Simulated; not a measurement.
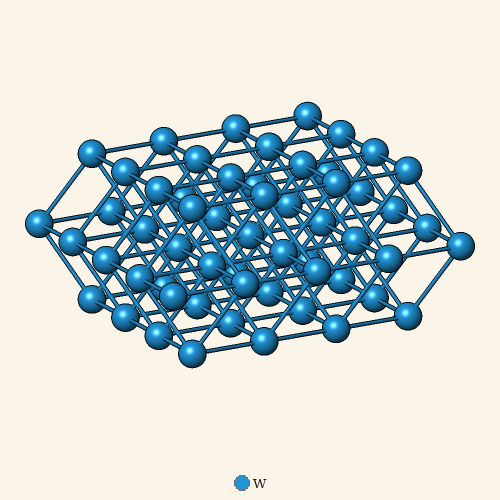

The system is CO on a W(110) slab cut from the Im-3m phase, its upper half relaxed before the scan (12 atoms of substrate and one adsorbate in a 2 × 2 cell); the picture shows it without the atoms that are moved over the map. 
- CO stands on one site of a rigid substrate at a fixed height and bond length while its axis is turned; it sits over a bridge site, heights counted from the top plane; the height is held at 2.01 Å.
- The first coordinate is: tilt of the C13-O14 axis from the surface normal; the second: azimuth of the C13-O14 axis from the diagonal of the surface cell.
- The scan uses a 7 × 12 grid; 37 points were computed and 47 follow by symmetry.
- Points are written as (first, second).
- Energies are in eV, from the lowest grid point.
- The runs have no spin polarisation; a magnetic state may lie lower.
- All numbers below come from an electronic-structure code, DFT PBE, scalar-relativistic, plane waves, PAW. Settings: cutoff 420 eV, k-mesh 5×5×1, gaussian smearing 0.1 eV, no spin polarisation.

Range: tilt of the C13-O14 axis from the surface normal from 0 to 90°; azimuth of the C13-O14 axis from the diagonal of the surface cell from 0 to 330°.

> What will the energy surface look like?

The lowest grid point is at (0°, 0°). At zero tilt the molecule stands upright and the azimuth has no meaning. The highest grid point, (90°, 60°), lies 1.67 eV above the lowest.

```
second ↓, first →     0    15    30    45    60    75    90
              330  0.00  0.03  0.11  0.22  0.35  0.53  1.02
              300  0.00  0.02  0.08  0.16  0.25  0.41  1.04
              270  0.00  0.04  0.15  0.30  0.48  0.71  1.21
              240  0.00  0.06  0.24  0.53  0.86  1.23  1.67
              210  0.00  0.07  0.28  0.61  1.00  1.35  1.62
              180  0.00  0.05  0.21  0.44  0.70  0.96  1.24
              150  0.00  0.03  0.11  0.22  0.35  0.53  1.02
              120  0.00  0.02  0.08  0.16  0.25  0.41  1.04
               90  0.00  0.04  0.15  0.30  0.48  0.71  1.21
               60  0.00  0.06  0.24  0.53  0.86  1.23  1.67
               30  0.00  0.07  0.28  0.61  1.00  1.35  1.62
                0  0.00  0.05  0.21  0.44  0.70  0.96  1.24
```

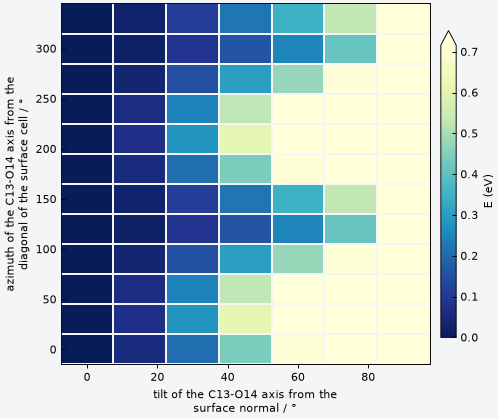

Drawn: one coloured cell a grid point, one colour for all values above the top of the scale.

Time for the 37 points that were run: 32 min on 4 threads of Arm Neoverse N1 (shared host).

PAW datasets: the set soft_1.
